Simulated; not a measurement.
The absorbance of the free sheet against photon energy computed for WSO (model structure).

Level of theory: DFT, PBE, plane waves, norm-conserving files, scalar-relativistic, independent-particle optical response without local fields. Run with response mesh 21×21×1, line width 0.2 eV, cutoff 1240 eV, fixed occupations, geometry relaxed. Values taken over the cell's volume include its vacuum. The program's warnings: metallic iterate. Excitons and phonon-assisted transitions are missing, and so are local fields; PBE gaps are as a rule too small, which pulls the onset down and the polarisability up.

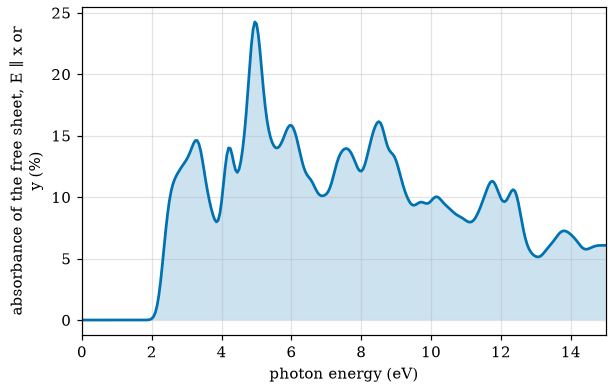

Absorbance of the free sheet, E ∥ x or y against photon energy.

Q: Read off the main features.

Distinct peaks of the absorbance of the free sheet, E ∥ x or y stand at 3.25, 4.95, 8.50 and 11.75 eV; the one at 4.95 eV is strongest. It passes 3 % of its top at 2.15 eV. Light drives vertical transitions, so the absorption sets in only above the least direct gap, 2.32 eV, apart from the broadening.

Measured cost: 4.1 min on 4 threads of Arm Neoverse V1, shared host (SCF and optical response, PBE, WSO, 3 atoms, k-mesh 9×9×1, cutoff 1240 eV, dense mesh 21×21×1).

[Hosts, paths, dates, database ids (printed as entryN), source tags and the programs' standing remarks are cut or masked in the printed files.]
